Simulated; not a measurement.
# F vacancy in LiTaF₆: how the atoms around it move

An F vacancy in LiTaF₆, a crystal with space group R3̄: charge state −1, in a supercell of 63 atoms. The atoms were relaxed with LDA.

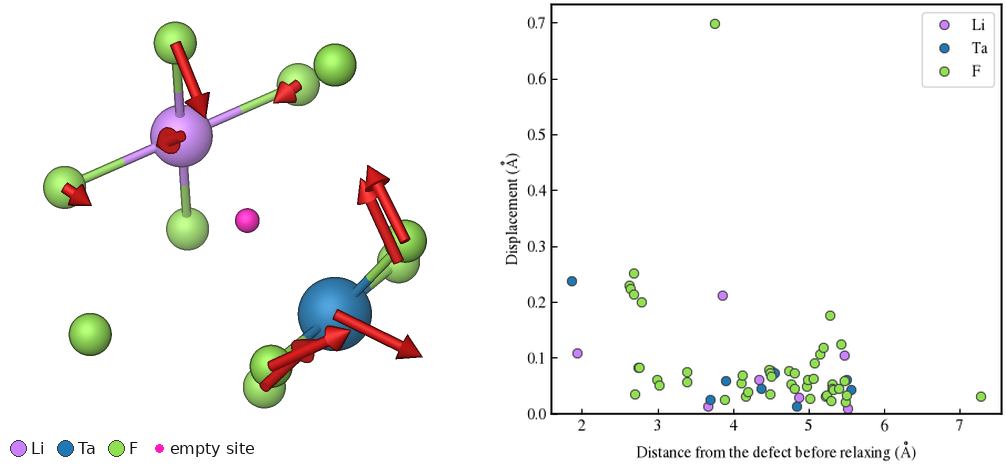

Left: the surroundings of the defect before relaxing, with arrows 6 times as long as the displacements. Right: how far each atom moves.

The nearest neighbours of the empty site are one Ta and one Li. Their distance from it grows from 1.90 to 2.05 Å on average. The largest displacement is 0.70 Å; beyond 5.0 Å, half the shortest distance between a defect and its periodic image, no atom moves by more than 0.18 Å.

Run time: 74 s on 4 threads of Arm Neoverse V2, shared host (relaxation of atoms, LDA, Li8Ta8F47, 63 atoms, charge -1, k-mesh 1×1×1, cutoff 420 eV).
